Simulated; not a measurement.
# Optical response of CsPbCl₃

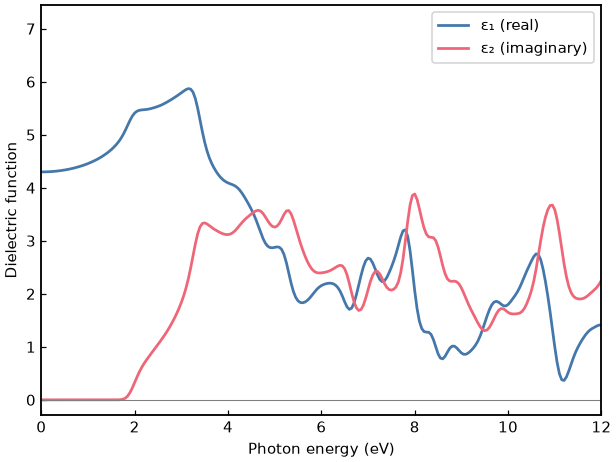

CsPbCl₃ (space group Pm3̄m, No. 221); a = 5.605 Å. The response was computed with PBE, from independent transitions between the bands, on a mesh of 4 × 4 × 4 k-points, with Gaussian lines of 0.25 eV full width.

With the ions held still, the dielectric constant at zero frequency is 4.30; its root, 2.07, is the refractive index between the lattice vibrations and the gap. ε₂ is largest at 8.0 eV (3.88) and almost as large at 10.9 eV, with further clear peaks at 4.6 and 5.3 eV. ε₁ stays positive throughout the range shown. The smallest vertical gap on the mesh is 1.93 eV.

Small bumps, above all near the onset, can be left over from the k-mesh. The attraction between electron and hole is left out; it would move strength to lower energies. Local fields are left out too. PBE as a rule gives too small a gap, while the missing spin–orbit coupling, sizeable for Pb, as a rule widens it. As a pure bulk crystal this form is stable only at raised temperature.

Run time: 18 s on 4 threads of Arm Neoverse V1, shared host (SCF and optical response, PBE, CsPbCl3, 5 atoms, k-mesh 4×4×4, cutoff 420 eV, dense mesh 4×4×4).
